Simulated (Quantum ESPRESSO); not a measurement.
# Magnetism of AgCrSe₂ against volume

AgCrSe₂, trigonal, space group R3m (No. 160), a = 3.682 Å and c = 21.230 Å. Three magnetic states were followed over a range of volumes, calculated in Quantum ESPRESSO with the PBE+U functional (a plane-wave cutoff of 544 eV and 8 × 8 × 8 k-points), with U = 3.5 eV on Cr d; the cell was scaled and nothing relaxed.

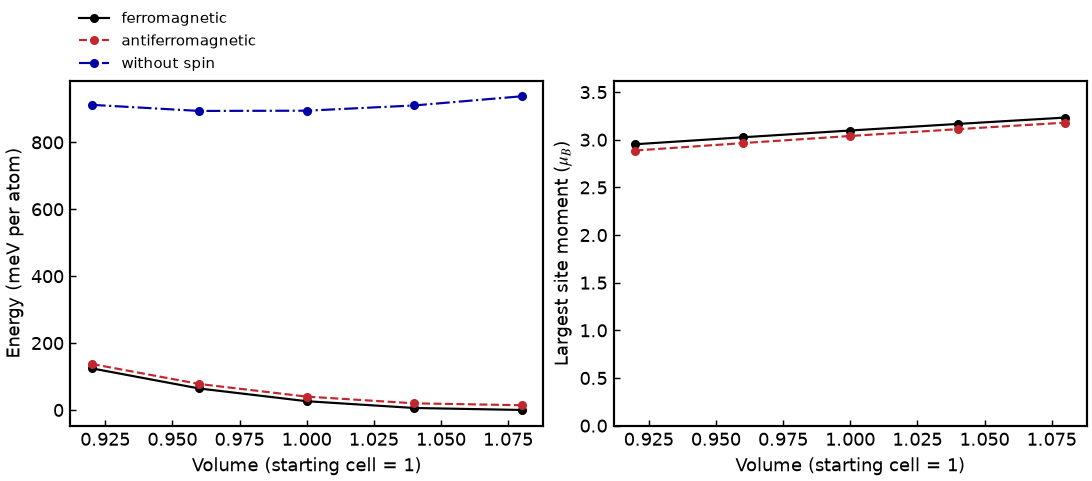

In the antiferromagnetic state 4 of 6 magnetic neighbours at 3.68 Å are antiparallel. Of the states tried, the ferromagnetic one is lowest at every volume. In the ferromagnetic state the largest moment grows from 2.95 to 3.23 μB as the cell expands from 0.92 to 1.08. The real crystal takes a spiral order below about 32 K (arXiv:2109.02582), which collinear runs can't give.

Wall times in the study that this comes from, which may hold more runs than are used here (Quantum ESPRESSO's pw.x, SCF, CrAgSe2, cutoff 544.2 eV), all on 4 MPI ranks of Intel Xeon 6975P-C (Granite Rapids), shared host:

| level | atoms | k-mesh | runs | wall time |
| --- | --- | --- | --- | --- |
| PBE+U, spin-polarised | 4 | 8×8×8 | 5 | 2.4 to 3 min each |
| PBE+U, spin-polarised | 8 | 8×8×4 | 5 | 13 to 15 min each |
| PBE+U | 4 | 8×8×8 | 5 | 81 s to 2.2 min each |

[This study's Quantum ESPRESSO runs used version 7.5.]
